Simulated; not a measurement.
## Single-point calculation, with input and output: K

- system: K (P1, 5 atoms in the cell)
- method: DFT r2SCAN, scalar-relativistic, plane waves, PAW, no spin polarisation

The structure derives from an entry of the Crystallography Open Database. Figures and captions count atoms from 1; the log counts them from 0 in places.

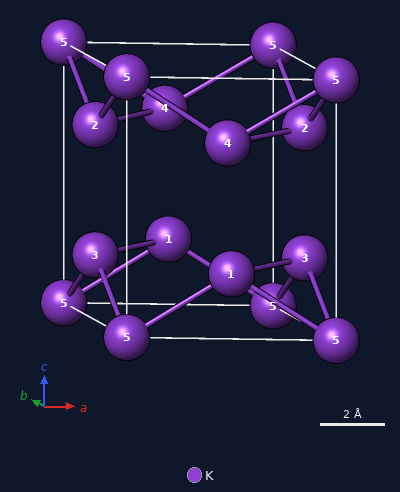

*The structure (ball-and-stick view of the cell of the calculation, seen slightly off an axis; atoms are numbered from 1 in the order of the input).*

Results in brief:

| quantity | value |
| --- | --- |
| outcome | converged |
| space group (tolerance 0.01 Å) | P1 (1) |
| electrons treated | 45 |
| free energy | −7710.8161 eV |
| Fermi energy | 2.205 eV |
| gap on the k-point mesh | none (metallic) |
| pressure | 1.40 GPa |
| largest force (length of the vector) | 0.271 eV/Å |
| hardware | 2 threads of Arm Neoverse N1, 98 GiB of memory available, shared host |
| wall time | 2.9 min (CPU time 5.7 min) |
| peak memory | 1.4 GiB |

Input file:
```yaml
crystal:
  lattice:
    - [3.701, -5.524, 0.0]
    - [3.701, 5.524, 0.0]
    - [0.0, 0.0, 8.367]
  atoms:
    - { symbol: K, position: [0.5, 0.0, 0.25] }
    - { symbol: K, position: [0.0, 0.5, 0.75] }
    - { symbol: K, position: [0.0, 0.5, 0.25] }
    - { symbol: K, position: [0.486422882, 0.013577118, 0.75] }
    - { symbol: K, position: [0.0, 0.0, 0.0] }
basis:
  ecutwfc: 500
  fft_grid_basis: typed
kpoints:
  mp_grid: { grid: [6, 6, 4] }
hamiltonian:
  xc: r2scan
  pseudopotentials: { kind: paw }
scf:
  occupations: { method: gaussian, width: 0.05 }
output:
  forces: true
  stress: true
  eigenvalues: true
  bader: true
  write_density: true
  volumetric_format: npy
```

Launched with:
```bash
dft run input.yaml --threads 2 --pin off --max-ram 4096MiB --backend cpu --events-out ev --progress --plain --runs-dir out
```

What the program printed:
```
Engine: dft, aarch64-unknown-linux-gnu
Pseudopotentials: kind: paw
Pseudopotential: K, paw, valence charge 9, recommended cutoff 500 eV (meta_gga), K.paw
Functional definition: r2SCAN
  parameter k0 = 0.174
  parameter k1 = 0.065
  parameter a1 = 4.9479
  exchange = r2scan_x(k0 = k0, k1 = k1, a1 = a1)
  correlation = r2scan_c
Crystal: 5 atoms, lattice volume = 342.115 Å³
Basis set: ecut = 500 eV, 8711 PW (Γ), exchange–correlation on 200×200×256 points (64 copies of the dense FFT grid, shifted against one another)
Bands: 28, of which v1, the nominal top of the filled ones, is band 23 counted from 1 (22 counted from 0)
Symmetry: 1 space group operations
Space group: P1 (ITA 1), of the structure as read, at distance tolerance 7.0e-5 Å
k-points: 76 of 144 (time reversal used)
Non-local potential: K, projectors of the file, l = 0: 3, l = 1: 2, l = 2: 2
PAW form: soft (Blöchl's): semilocal exchange-correlation on the pseudo side does not see the compensation charge
PAW frozen core: K, regenerated for the run's functional (the file was generated under x = pbe(κ = 0.804, μ = 0.2195149727645171), c = pbe(β = 0.06672455060314922))
PAW one-centre angular grid: K, 302 points (default); XC on 160 Gauss nodes
Initial density: superposition of atomic densities (neutral atoms: chi_scale 0, normalization atom), corrected by the library's trained network
Initial wavefunctions: pseudopotential atomic-orbital guess
Functional: x = r2scan, c = r2scan; τ floored in thin density (d = 2e-4 eV/Å³)
SCF iter   1: F=—  HF=-7710.786515 eV  |F-HF|=—  |Δ(HF+E_count)|=         —  Δρ=2.56e-3  dr2=3.13e-2  dr2_τ=1.04e-3  ethr=1.77e-3  ⟨swp⟩=8.2  Hψ=9997  notcnv=0
preconditioner: auto → Kerker (q_TF=auto, 1.946 Å⁻¹)  [metal: Δε(μ)=0.031 eV  Ē_g=2.079 eV  σ=0.050 eV  W_gap=0.33  n_scr=44 (ndim 8)  ℏωp=4.5 eV  f_vac=0.001  D(μ)=3.63/eV (n_scr^D=20)]
SCF iter   2: F=—  HF=-7710.806655 eV  |F-HF|=—  |Δ(HF+E_count)|=   2.01e-2  Δρ=1.54e-3  dr2=2.18e-2  dr2_τ=1.43e-4  ethr=6.95e-5  ⟨swp⟩=2.0  Hψ=3279  notcnv=0  defer=67
SCF iter   3: F=—  HF=-7710.812174 eV  |F-HF|=—  |Δ(HF+E_count)|=   5.52e-3  Δρ=6.07e-4  dr2=6.94e-3  dr2_τ=4.29e-5  ethr=4.85e-5  ⟨swp⟩=2.0  Hψ=2602  notcnv=0  defer=67
SCF iter   4: F=—  HF=-7710.814148 eV  |F-HF|=—  |Δ(HF+E_count)|=   1.97e-3  Δρ=2.40e-4  dr2=9.26e-4  dr2_τ=4.71e-6  ethr=1.54e-5  ⟨swp⟩=2.1  Hψ=2687  notcnv=0  defer=67
SCF iter   5: F=—  HF=-7710.815280 eV  |F-HF|=—  |Δ(HF+E_count)|=   1.13e-3  Δρ=1.47e-4  dr2=4.31e-4  dr2_τ=6.37e-7  ethr=2.06e-6  ⟨swp⟩=3.0  Hψ=3472  notcnv=0  defer=67
SCF iter   6: F=—  HF=-7710.815808 eV  |F-HF|=—  |Δ(HF+E_count)|=   5.29e-4  Δρ=1.01e-4  dr2=2.28e-4  dr2_τ=2.25e-7  ethr=9.58e-7  ⟨swp⟩=2.1  Hψ=2270  notcnv=0  defer=67
SCF iter   7: F=—  HF=-7710.816087 eV  |F-HF|=—  |Δ(HF+E_count)|=   2.79e-4  Δρ=4.17e-5  dr2=2.08e-5  dr2_τ=4.16e-7  ethr=5.07e-7  ⟨swp⟩=3.9  Hψ=3595  notcnv=0  defer=67
SCF iter   8: F=—  HF=-7710.816131 eV  |F-HF|=—  |Δ(HF+E_count)|=   4.30e-5  Δρ=2.04e-5  dr2=6.62e-6  dr2_τ=3.36e-8  ethr=4.61e-8  ⟨swp⟩=2.0  Hψ=2335  notcnv=0  defer=67
SCF iter   9: F=—  HF=-7710.816135 eV  |F-HF|=—  |Δ(HF+E_count)|=   4.98e-6  Δρ=6.90e-6  dr2=7.12e-7  dr2_τ=1.38e-8  ethr=1.47e-8  ⟨swp⟩=2.9  Hψ=3400  notcnv=0  defer=67
SCF iter  10: F=-7710.816136 eV  HF=-7710.816136 eV  |F-HF|=4.24e-8  |Δ(HF+E_count)|=   3.67e-7  Δρ=1.94e-6  dr2=4.70e-8  dr2_τ=4.48e-10  ethr=2.22e-10  ⟨swp⟩=10.0  Hψ=10832  notcnv=0
SCF 1 converged in 10 iterations: F = -7710.816136 eV  dr2 = 4.70e-8
  greatest PAW one-centre occupation: 0.990 electrons in one spin orbital (limit 2), on the K atom at site 4 (counted from 0), in its partial waves of l = 0
```

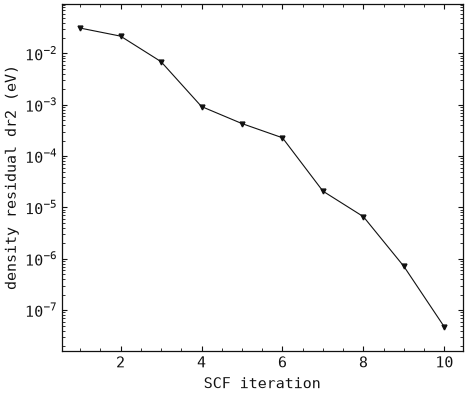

*Convergence of the self-consistent field: density residual dr2 against the SCF iteration.*

The residual falls at every step.

```
SCF converged after 10 iterations
Free energy (F): -7710.816136 eV
Harris-Foulkes:  -7710.816136 eV  (|F-HF|=4.24e-8)
Internal energy: -7710.811159 eV  (E = F + TS)
E sigma→0 (E₀):  -7710.813647 eV
Entropy (-TS):   -0.004977 eV (-0.995 meV/atom)
Fermi energy:    2.204764 eV
--- Per-component energies (eV) ---
  E_band       = -744.158483
  E_kinetic    = 1263.437203
  E_local      = -3970.136872  (includes V_loc(G=0)·N_el)
  E_nonlocal   = 65.216607
  E_hartree    = 1444.765995
  E_xc         = -662.157083
  E_vxc        = -921.112163  (∫ρ·V_xc dr)
  E_paw        = -3939.961216  (= ΣΔE_a)
  E_vpaw       = -126.532636  (= ΣTr[D̂ρ^β])
  E_aug_tail   = -0.000011  (compensation charges beyond the density's cutoff)
  E_vtau       = 55.437276  (kinetic-family band-sum trace: ∫τ·v_τ [+ j·A + Jᵃ·Aᵃ] dr)
  E_ewald      = -1910.994857
  E_core_change = -0.980925  (= ΣΔE_core)
  E_smearing   = -0.004977  (= −TS)
  E_closure    = -0.000000  (closes the sum)
  Σ components = -7710.816136   (vs F -7710.816136, Δ=0.00e0)
--- Forces (eV/Å), atoms counted from 1 ---
  atom   1  K      0.00003590    -0.01699711     0.26128896
  atom   2  K      0.00114445    -0.01936103    -0.26129784
  atom   3  K      0.00014605    -0.00283397     0.26141782
  atom   4  K      0.05262041    -0.01739402    -0.26484977
  atom   5  K     -0.05395262     0.05658346     0.00343776
  max |Σ_I F_I| component: 5.80e-6 eV/Å
--- Stress (GPa, compression-positive) ---
        2.276172      -0.000331      -0.055735
       -0.000331       0.655736       0.058176
       -0.055735       0.058176       1.269089
  P = ⅓ Tr σ = 1.4003 GPa (14.003 kbar)
--- Band table (eV; the first three rows and the last of 76) ---
  k-point 0: bands = ["-31.7465", "-31.7357", "-31.7152", "-31.7091", "-31.6988", "-14.6903", "-14.6434", "-14.5094", "-14.4990", "-14.4912", "-14.4597", "-14.4512", "-14.4305", "-14.4021", "-14.3613", "-14.3518", "-14.3495", "-14.3446", "-14.3291", "-14.3282", "-0.2556", "2.1345", "2.2593", "3.2699", "3.5713", "3.7035", "3.7823", "4.0125"]
  k-point 1: bands = ["-31.7453", "-31.7370", "-31.7143", "-31.7100", "-31.6987", "-14.6870", "-14.6472", "-14.5072", "-14.4943", "-14.4830", "-14.4563", "-14.4366", "-14.4330", "-14.4049", "-14.3768", "-14.3615", "-14.3495", "-14.3474", "-14.3314", "-14.3262", "-0.0938", "1.2274", "3.1880", "3.4233", "3.5925", "3.8474", "3.8997", "3.9930"]
  k-point 2: bands = ["-31.7437", "-31.7388", "-31.7124", "-31.7119", "-31.6985", "-14.6830", "-14.6518", "-14.5050", "-14.4922", "-14.4733", "-14.4425", "-14.4371", "-14.4086", "-14.4017", "-14.4000", "-14.3959", "-14.3483", "-14.3456", "-14.3331", "-14.3251", "0.2462", "0.6087", "3.5760", "3.6126", "3.7920", "3.8970", "3.9717", "4.0469"]
  k-point 75: bands = ["-31.7391", "-31.7385", "-31.7128", "-31.7120", "-31.7030", "-14.6713", "-14.6533", "-14.5307", "-14.5082", "-14.4666", "-14.4455", "-14.4365", "-14.4042", "-14.4021", "-14.3955", "-14.3587", "-14.3567", "-14.3530", "-14.3331", "-14.3323", "1.5176", "1.7723", "1.8012", "2.0748", "2.7205", "3.2207", "3.3875", "3.6324"]
--- Bader charges: 5 sites ---
  site symbol  charge [e]  shift [e]
     0      K      0.1561     0.0000
     1      K      0.1533     0.0000
     2      K      0.1640     0.0000
     3      K      0.1655     0.0000
     4      K     -0.6388     0.0000
  estimated error of the sums over rays = 2.8e-4 e
```

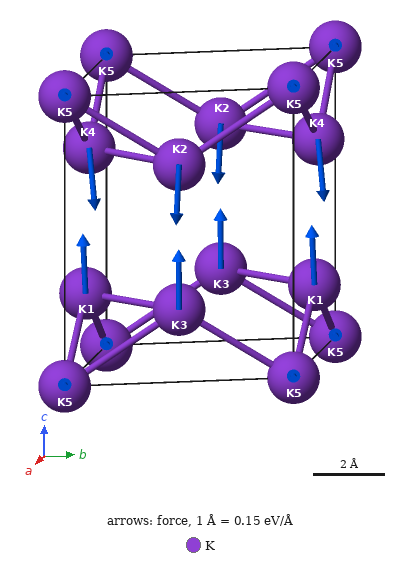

*Forces on the atoms as blue arrows (ball-and-stick view of the cell of the calculation, seen slightly off an axis; atoms are numbered from 1 in the order of the input).*

The largest act on K4 (0.27 eV/Å); K1, K2, K3 (0.26 eV/Å). The geometry is not a stationary point of this energy.
